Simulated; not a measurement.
# AlBGeH+ (triplet): one geometry, many settings

Aim: run AlBGeH+ (triplet) at one geometry under a spread of methods and options, and see what each costs and gives.

The runs use an electronic-structure code, Gaussian basis; the settings change from run to run.

18 further runs of the same task are left out: 7 that didn't finish, 11 set aside as unsound or not needed.

**1. The system**

The geometry is a PBE0/def2-TZVP stationary point (not a proven minimum) of the parent state, kept for this charge and spin. No spin-orbit coupling is included. The filled d shell of Ge may be among the frozen orbitals whatever the setting's name suggests; the logs give the count.

4 atoms, charge 1, spin multiplicity 3.

Atoms are counted from 1 here; the program's logs count them from 0.

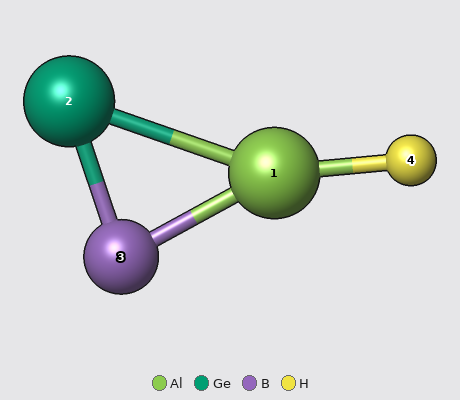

The structure; aluminium green, germanium teal, boron purple, hydrogen yellow; atoms are numbered from 1 in the order of the file.

As a file:

```
Al    0.00000   -0.15169    1.75002
Ge    0.00000   -0.13420   -0.75565
B     0.00000    1.35691    0.41283
H     0.00000   -0.82210    3.18383
```

**2. MP2 on UHF/def2-SVP**

Contents of in.yaml:

```yaml
crystal:
  periodic: [false, false, false]
  atoms:
    - {symbol: Al, position_ang: [0.000000, -0.151695, 1.750022]}
    - {symbol: Ge, position_ang: [0.000000, -0.134195, -0.755651]}
    - {symbol: B, position_ang: [0.000000, 1.356911, 0.412828]}
    - {symbol: H, position_ang: [0.000000, -0.822105, 3.183825]}
basis:
  gaussian: {orbitals: def2-SVP}
total_charge: 1
magnetization: {spin_polarized: true, initial_magnetization: 2}
correlation: {method: mp2, electrons: outside_noble_gas}
scf: {lower_state_search: off}
```

Run with:

```
$ dft run in.yaml --threads 1 --pin off --events-out ev --progress --plain --max-ram 2393MiB
```

Output:

```text
Functional definition: HF
  name "HF"
  cite "Fock, Z. Phys. 61, 126 (1930) doi:10.1007/BF01340294"
  parent pbe
  exchange = exact_x
  correlation = 0
these checks for a lower state are left out or cut short: stability, starts, cluster_reference, orbital_swaps, neighbouring_geometries, increment
668 factors; integrals over basis functions are off by at most 1.2e-3 eV
mean field evaluation 1: about -63722.4480 eV, gradient 1.1e1 eV
mean field evaluation 2: about -63722.4758 eV, gradient 1.1e1 eV
mean field evaluation 4: about -63723.6991 eV, gradient 2.1e0 eV
mean field evaluation 8: about -63723.8405 eV, gradient 5.9e-1 eV
mean field evaluation 16: about -63723.8936 eV, gradient 7.8e-6 eV
mean field -63723.89356250 eV, -2341.8098948153 hartree, gradient 2.5e-6 eV, S^2 2.171698; 0 other end points of the search recorded, 0 dependent functions left out
20 core orbitals not correlated: weight in the atoms' cores, before any rotation towards them, 0.999 or more for the frozen orbitals, at most 0.001 for the correlated occupied ones
reference -63723.89356250 eV, -2341.8098948153 hartree; 6, 4 occupied and 43, 45 virtual orbitals, 668 factors
second order -4.61986770 eV of doubles, -0.00000000 eV of singles
Total energy: -63728.51343020 eV, -2341.9796718220 hartree
Checks for a lower state left out: stability, starts, cluster_reference, orbital_swaps, neighbouring_geometries, increment
```

Run time: 1.1 s. Hardware: 1 thread of Arm Neoverse V1, shared host.

From the report: ⟨S²⟩ of the determinant 2.172 (pure triplet: 2.00).

**3. MRCISD+Q(relaxed)(2,3)/STO-3G**

Contents of in.yaml:

```yaml
crystal:
  periodic: [false, false, false]
  atoms:
    - {symbol: Al, position_ang: [0.000000, -0.151695, 1.750022]}
    - {symbol: Ge, position_ang: [0.000000, -0.134195, -0.755651]}
    - {symbol: B, position_ang: [0.000000, 1.356911, 0.412828]}
    - {symbol: H, position_ang: [0.000000, -0.822105, 3.183825]}
basis:
  gaussian: {orbitals: STO-3G, fitting: {mean_field: def2-universal-jkfit}}
total_charge: 1
magnetization: {spin_polarized: false, initial_magnetization: 2}
correlation: {method: fic_mrcisd_q_relaxed, electrons: all, active_space: {window: {electrons: 2, orbitals: 3}}}
```

The command is unchanged.

Output, cut to the lines that bear on the results:

```text
Functional definition: HF
  name "HF"
  cite "Fock, Z. Phys. 61, 126 (1930) doi:10.1007/BF01340294"
  parent pbe
[...]
487 factors; integrals over basis functions are off by at most 1.6e-2 eV
[...]
mean field -63005.26404661 eV, -2315.4007472110 hartree, gradient 2.9e-6 eV, S^2 2.000000; 5 other end points of the search recorded, 0 dependent functions left out
reference -63005.26404661 eV, -2315.4007472110 hartree; 26, 24 occupied and 7, 9 virtual orbitals, 487 factors
state -63005.26404661 eV, -2315.4007472110 hartree
contracted CI cycle   1: correlation 0.00000000 eV, 0.0000000000 hartree, residual 1.28e1 eV
contracted CI cycle   2: correlation -3.32445296 eV, -0.1221713929 hartree, residual 2.96e0 eV
contracted CI cycle   3: correlation -3.62134564 eV, -0.1330819976 hartree, residual 1.11e0 eV
contracted CI cycle   4: correlation -3.66336658 eV, -0.1346262388 hartree, residual 4.93e-1 eV
contracted CI cycle   5: correlation -3.67364762 eV, -0.1350040598 hartree, residual 2.59e-1 eV
contracted CI cycle   6: correlation -3.67571054 eV, -0.1350798708 hartree, residual 1.21e-1 eV
contracted CI cycle   7: correlation -3.67606799 eV, -0.1350930067 hartree, residual 5.89e-2 eV
contracted CI cycle   8: correlation -3.67613341 eV, -0.1350954111 hartree, residual 2.70e-2 eV
contracted CI cycle   9: correlation -3.67614809 eV, -0.1350959505 hartree, residual 9.94e-3 eV
contracted CI cycle  10: correlation -3.67615016 eV, -0.1350960268 hartree, residual 4.76e-3 eV
contracted CI cycle  11: correlation -3.67615057 eV, -0.1350960417 hartree, residual 2.02e-3 eV
state -63005.26404661 eV, -2315.4007472110 hartree; corrected -63009.49049506 eV, -2315.5560663269 hartree
WARN: 1 active orbitals are nearly empty or full. The corrections depend on them more than the energy does, and are more stable in an active space without them
Total energy: -63009.49049506 eV, -2315.5560663269 hartree
```

Wall time 2.9 s (1 thread of Arm Neoverse V1, shared host).

From the report: 4 determinants; active occupations 1.00, 1.00, 0.00. The report marks this result as in doubt.

**4. CISD/STO-3G**

Changes to in.yaml since step 3:

```diff
@@ -11,2 +11,3 @@
 magnetization: {spin_polarized: false, initial_magnetization: 2}
-correlation: {method: fic_mrcisd_q_relaxed, electrons: all, active_space: {window: {electrons: 2, orbitals: 3}}}
+correlation: {active_space: {ras: {orbitals: [9, 2, 7], electrons: 20, max_holes: 2, max_particles: 2}, fixed_orbitals: true}}
+output: {forces: true}
```

Launched as before.

Output, cut to the lines that bear on the results:

```text
Functional definition: HF
  name "HF"
  cite "Fock, Z. Phys. 61, 126 (1930) doi:10.1007/BF01340294"
  parent pbe
[...]
487 factors; integrals over basis functions are off by at most 1.6e-2 eV
[...]
mean field -63005.26404661 eV, -2315.4007472110 hartree, gradient 2.9e-6 eV, S^2 2.000000; 5 other end points of the search recorded, 0 dependent functions left out
reference -63005.26404661 eV, -2315.4007472110 hartree; 26, 24 occupied and 7, 9 virtual orbitals, 487 factors
state -63008.79041139 eV, -2315.5303387264 hartree
[...]
Total energy: -63008.79041139 eV, -2315.5303387264 hartree
Atom 0 at     0.000000    -0.151695     1.750022 Å, force    -0.000000    -1.070208     2.026006 eV/Å
Atom 1 at     0.000000    -0.134195    -0.755651 Å, force     0.000000     1.543879     1.117510 eV/Å
Atom 2 at     0.000000     1.356911     0.412828 Å, force    -0.000000    -1.194633    -1.543945 eV/Å
Atom 3 at     0.000000    -0.822105     3.183825 Å, force    -0.000000     0.720963    -1.599571 eV/Å
Dipole moment:    -0.000000     0.003703     0.769692 e Å
```

Wall time 2.9 s (1 thread of Arm Neoverse V1, shared host).

From the report: 17,834 determinants.

**5. BCCD(T) on ROHF/cc-pVDZ**

Contents of in.yaml:

```yaml
crystal:
  periodic: [false, false, false]
  atoms:
    - {symbol: Al, position_ang: [0.000000, -0.151695, 1.750022]}
    - {symbol: Ge, position_ang: [0.000000, -0.134195, -0.755651]}
    - {symbol: B, position_ang: [0.000000, 1.356911, 0.412828]}
    - {symbol: H, position_ang: [0.000000, -0.822105, 3.183825]}
basis:
  gaussian: {orbitals: cc-pVDZ}
total_charge: 1
magnetization: {spin_polarized: false, initial_magnetization: 2}
correlation: {method: bccd_t, electrons: outside_noble_gas}
accuracy: high
scf: {omitted_lower_state_checks: [cluster_reference]}
```

Same command.

Output, cut to the lines that bear on the results:

```text
Functional definition: HF
  name "HF"
  cite "Fock, Z. Phys. 61, 126 (1930) doi:10.1007/BF01340294"
  parent pbe
[...]
1351 factors; integrals over basis functions are off by at most 4.4e-9 eV
[...]
mean field -63732.82382057 eV, -2342.1380757465 hartree, gradient 3.0e-8 eV, S^2 2.000000; 5 other end points of the search recorded, 0 dependent functions left out
20 core orbitals not correlated: weight in the atoms' cores, before any rotation towards them, 0.999 or more for the frozen orbitals, at most 0.001 for the correlated occupied ones
reference -63732.82382057 eV, -2342.1380757465 hartree; 6, 4 occupied and 38, 40 virtual orbitals, 1351 factors
second order -4.84877346 eV of doubles, -0.08641837 eV of singles
cycle   1  -5.50458430 eV  change   -5.7e-1 eV  update   9.2e-2
[...]
cycle  33  -5.82765172 eV  change   5.1e-10 eV  update   1.2e-9
perturbative correction -0.33820086 eV, -0.0124286522 hartree
Total energy: -63738.98967315 eV, -2342.3646666492 hartree
Checks for a lower state left out: cluster_reference
```

Run time: 8.5 s. Hardware: 1 thread of Arm Neoverse V1, shared host; peak memory 0.29 GiB.

From the report: correlation -6.1659 eV; largest double amplitude 0.07.

**6. MP2 on ROHF/cc-pVDZ**

Changes to in.yaml since step 5:

```diff
@@ -11,4 +11,4 @@
 magnetization: {spin_polarized: false, initial_magnetization: 2}
-correlation: {method: bccd_t, electrons: outside_noble_gas}
-accuracy: high
-scf: {omitted_lower_state_checks: [cluster_reference]}
+hamiltonian: {pseudopotentials: {relativity: none}}
+correlation: {method: mp2, electrons: valence}
+output: {forces: true}
```

Same command.

Output, cut to the lines that bear on the results:

```text
Functional definition: HF
  name "HF"
  cite "Fock, Z. Phys. 61, 126 (1930) doi:10.1007/BF01340294"
  parent pbe
[...]
686 factors; integrals over basis functions are off by at most 6.9e-4 eV
[...]
mean field -63732.82373338 eV, -2342.1380725423 hartree, gradient 2.2e-6 eV, S^2 2.000000; 5 other end points of the search recorded, 0 dependent functions left out
[...]
15 core orbitals not correlated: weight in the atoms' cores, before any rotation towards them, 1.000 or more for the frozen orbitals, at most 0.000 for the correlated occupied ones
reference -63732.82373338 eV, -2342.1380725423 hartree; 11, 9 occupied and 38, 40 virtual orbitals, 686 factors
second order -5.36402706 eV of doubles, -0.08823635 eV of singles
[...]
Total energy: -63738.27599679 eV, -2342.3384395269 hartree
Atom 0 at     0.000000    -0.151695     1.750022 Å, force    -0.000000    -0.810363     2.288520 eV/Å
Atom 1 at     0.000000    -0.134195    -0.755651 Å, force    -0.000000    -1.428495    -2.420191 eV/Å
Atom 2 at     0.000000     1.356911     0.412828 Å, force     0.000000     2.137155     0.458004 eV/Å
Atom 3 at     0.000000    -0.822105     3.183825 Å, force     0.000000     0.101703    -0.326333 eV/Å
Dipole moment:    -0.000000    -0.065349     0.541121 e Å
```

Wall time 6.5 s (1 thread of Arm Neoverse V1, shared host).

**7. CISD/6-31G***

Changes to in.yaml since step 6:

```diff
@@ -8,7 +8,5 @@
 basis:
-  gaussian: {orbitals: cc-pVDZ}
+  gaussian: {orbitals: "6-31G*", point_charges: [{charge: -0.50, position_ang: [4.435, -0.094, 0.692]}]}
 total_charge: 1
 magnetization: {spin_polarized: false, initial_magnetization: 2}
-hamiltonian: {pseudopotentials: {relativity: none}}
-correlation: {method: mp2, electrons: valence}
-output: {forces: true}
+correlation: {active_space: {ras: {orbitals: [4, 2, 45], electrons: 10, max_holes: 2, max_particles: 2}, fixed_orbitals: true}}
```

The command is unchanged.

Output:

```text
Functional definition: HF
  name "HF"
  cite "Fock, Z. Phys. 61, 126 (1930) doi:10.1007/BF01340294"
  parent pbe
  exchange = exact_x
  correlation = 0
646 factors; integrals over basis functions are off by at most 8.1e-4 eV
mean field evaluation 1: about -63726.0750 eV, gradient 1.2e1 eV
mean field evaluation 2: about -63726.1053 eV, gradient 1.2e1 eV
mean field evaluation 4: about -63726.8957 eV, gradient 3.3e0 eV
mean field evaluation 8: about -63726.9777 eV, gradient 4.5e-1 eV
mean field evaluation 16: about -63727.0072 eV, gradient 2.7e-5 eV
mean field evaluation 32: about -63726.1810 eV, gradient 4.1e0 eV
mean field -63727.00716388 eV, -2341.9243175557 hartree, gradient 2.4e-6 eV, S^2 2.000000; 5 other end points of the search recorded, 0 dependent functions left out
reference -63727.00716388 eV, -2341.9243175557 hartree; 26, 24 occupied and 45, 47 virtual orbitals, 646 factors
state -63732.19005602 eV, -2342.1147853287 hartree
Total energy: -63732.19005602 eV, -2342.1147853287 hartree
```

Wall time 6.5 s (1 thread of Arm Neoverse V1, shared host).

From the report: 289,341 determinants.

**8. CCSD(T)/6-31G**

Contents of in.yaml:

```yaml
crystal:
  periodic: [false, false, false]
  atoms:
    - {symbol: Al, position_ang: [0.000000, -0.151695, 1.750022]}
    - {symbol: Ge, position_ang: [0.000000, -0.134195, -0.755651]}
    - {symbol: B, position_ang: [0.000000, 1.356911, 0.412828]}
    - {symbol: H, position_ang: [0.000000, -0.822105, 3.183825]}
basis:
  gaussian: {orbitals: 6-31G}
total_charge: 1
magnetization: {spin_polarized: false, initial_magnetization: 2}
hamiltonian: {xc: {name: PBE}}
correlation: {method: ccsd_t, electrons: valence}
accuracy: high
```

Same command.

Output, cut to the lines that bear on the results:

```text
Functional definition: PBE
  name "PBE"
  cite "Perdew, Burke & Ernzerhof, Phys. Rev. Lett. 77, 3865 (1996) doi:10.1103/PhysRevLett.77.3865"
  parent pbe
[...]
1024 factors; integrals over basis functions are off by at most 4.6e-9 eV
[...]
mean field -63772.26475461 eV, -2343.5875033382 hartree, gradient 8.5e-9 eV, S^2 2.000000; 3 other end points of the search recorded, 0 dependent functions left out
[...]
15 core orbitals not correlated: weight in the atoms' cores, before any rotation towards them, 1.000 or more for the frozen orbitals, at most 0.000 for the correlated occupied ones
reference -63722.36203178 eV, -2341.7536120997 hartree; 11, 9 occupied and 27, 29 virtual orbitals, 1024 factors
second order -8.13382570 eV of doubles, -0.43269164 eV of singles
cycle   1  -8.11077239 eV  change    4.5e-1 eV  update   9.5e-2
[...]
cycle  27  -8.51434628 eV  change   9.3e-10 eV  update   1.8e-9
perturbative correction -0.28089661 eV, -0.0103227599 hartree
Total energy: -63731.15727467 eV, -2342.0768313141 hartree
```

Run time: 18 s. Hardware: 1 thread of Arm Neoverse V1, shared host.

From the report: correlation -8.7952 eV; T1 0.022; largest double amplitude 0.09. The orbitals are Kohn-Sham ones, so correlation energy and T1 don't compare with those on Hartree-Fock orbitals.

**9. CCSD/6-31G**

Changes to in.yaml since step 8:

```diff
@@ -11,4 +11,5 @@
 magnetization: {spin_polarized: false, initial_magnetization: 2}
-hamiltonian: {xc: {name: PBE}}
-correlation: {method: ccsd_t, electrons: valence}
+hamiltonian: {xc: {name: B3LYP}}
+correlation: {method: ccsd, electrons: valence}
 accuracy: high
+output: {forces: true}
```

The command is unchanged.

Output, cut to the lines that bear on the results:

```text
Functional definition: B3LYP
  name "B3LYP"
  cite "Stephens, Devlin, Chabalowski & Frisch, J. Phys. Chem. 98, 11623 (1994) doi:10.1021/j100096a001"
  cite "Becke, Phys. Rev. A 38, 3098 (1988) doi:10.1103/PhysRevA.38.3098"
  cite "Lee, Yang & Parr, Phys. Rev. B 37, 785 (1988) doi:10.1103/PhysRevB.37.785"
  cite "Vosko, Wilk & Nusair, Can. J. Phys. 58, 1200 (1980) doi:10.1139/p80-159"
[...]
1024 factors; integrals over basis functions are off by at most 4.6e-9 eV
[...]
mean field -63787.44733494 eV, -2344.1454528743 hartree, gradient 7.6e-8 eV, S^2 2.000000; 2 other end points of the search recorded, 0 dependent functions left out
[...]
15 core orbitals not correlated: weight in the atoms' cores, before any rotation towards them, 1.000 or more for the frozen orbitals, at most 0.000 for the correlated occupied ones
reference -63722.53653429 eV, -2341.7600249485 hartree; 11, 9 occupied and 27, 29 virtual orbitals, 1024 factors
second order -8.05160262 eV of doubles, -0.34593732 eV of singles
cycle   1  -8.00111117 eV  change    3.9e-1 eV  update   9.4e-2
[...]
cycle  29  -8.39466095 eV  change   -1.2e-9 eV  update   1.3e-9
[...]
Total energy: -63730.93119523 eV, -2342.0685230482 hartree
Atom 0 at     0.000000    -0.151695     1.750022 Å, force     0.000000    -1.109379     2.689678 eV/Å
Atom 1 at     0.000000    -0.134195    -0.755651 Å, force    -0.000000    -1.322181    -2.772068 eV/Å
Atom 2 at     0.000000     1.356911     0.412828 Å, force     0.000000     2.519533    -0.036043 eV/Å
Atom 3 at     0.000000    -0.822105     3.183825 Å, force    -0.000000    -0.087973     0.118434 eV/Å
Dipole moment:    -0.000000    -0.066650     0.554608 e Å
```

Run time: 32 s. Hardware: 1 thread of Arm Neoverse V1, shared host.

From the report: correlation -8.3947 eV; T1 0.020; largest double amplitude 0.09. The orbitals are Kohn-Sham ones, so correlation energy and T1 don't compare with those on Hartree-Fock orbitals.

**10. CISD/cc-pVDZ**

Changes to in.yaml since step 9:

```diff
@@ -8,8 +8,5 @@
 basis:
-  gaussian: {orbitals: 6-31G}
+  gaussian: {orbitals: cc-pVDZ}
 total_charge: 1
 magnetization: {spin_polarized: false, initial_magnetization: 2}
-hamiltonian: {xc: {name: B3LYP}}
-correlation: {method: ccsd, electrons: valence}
-accuracy: high
-output: {forces: true}
+correlation: {active_space: {ras: {orbitals: [9, 2, 38], electrons: 20, max_holes: 2, max_particles: 2}, fixed_orbitals: true}}
```

The command is unchanged.

Output:

```text
Functional definition: HF
  name "HF"
  cite "Fock, Z. Phys. 61, 126 (1930) doi:10.1007/BF01340294"
  parent pbe
  exchange = exact_x
  correlation = 0
686 factors; integrals over basis functions are off by at most 6.9e-4 eV
mean field evaluation 1: about -63731.6563 eV, gradient 1.3e1 eV
mean field evaluation 2: about -63731.7164 eV, gradient 1.3e1 eV
mean field evaluation 4: about -63732.7087 eV, gradient 3.2e0 eV
mean field evaluation 8: about -63732.7963 eV, gradient 4.0e-1 eV
mean field evaluation 16: about -63732.8237 eV, gradient 4.6e-6 eV
mean field evaluation 32: about -63732.6947 eV, gradient 1.6e0 eV
mean field -63732.82373338 eV, -2342.1380725423 hartree, gradient 2.2e-6 eV, S^2 2.000000; 5 other end points of the search recorded, 0 dependent functions left out
reference -63732.82373338 eV, -2342.1380725423 hartree; 26, 24 occupied and 38, 40 virtual orbitals, 686 factors
state -63738.54850169 eV, -2342.3484538972 hartree
Total energy: -63738.54850169 eV, -2342.3484538972 hartree
```

It took 38 s on 1 thread of Arm Neoverse V1, shared host; peak memory 0.31 GiB.

From the report: 497,696 determinants.

**11. All runs side by side**

Where basis and cores are those of an earlier RCCSDT(Q)/cc-pVDZ run (-63739.0654 eV), and the state is the same kind, the miss against it is given. † marks a result that the program doubts.

```
                              level         correlated  functions  energy (eV)  from RCCSDT(Q) (meV)   time
                MP2 on UHF/def2-SVP  outside noble gas         69  -63728.5134                        1.1 s
    MRCISD+Q(relaxed)(2,3)/STO-3G †                all         33  -63009.4905                        2.9 s
                        CISD/STO-3G            valence         33  -63008.7904                        2.9 s
            BCCD(T) on ROHF/cc-pVDZ  outside noble gas         64  -63738.9897                  75.7  8.5 s
                MP2 on ROHF/cc-pVDZ            valence         64  -63738.2760                        6.5 s
CISD/6-31G* (beside a point charge)  outside noble gas         71  -63732.1901                        6.5 s
    CCSD(T)/6-31G (on PBE orbitals)            valence         53  -63731.1573                         18 s
     CCSD/6-31G (on B3LYP orbitals)            valence         53  -63730.9312                         32 s
                       CISD/cc-pVDZ            valence         64  -63738.5485                         38 s
```

**12. Summary of results**

| quantity | value |
| --- | --- |
| runs | 9 |
| quickest | MP2 on UHF/def2-SVP, 1.1 s |
| slowest | CISD/cc-pVDZ, 38 s |

In words: Total energies in different bases, with other cores or another treatment of relativity can't be set against each other. CISD/cc-pVDZ took 36 times as long as MP2 on UHF/def2-SVP; the jobs differ in more than the method.
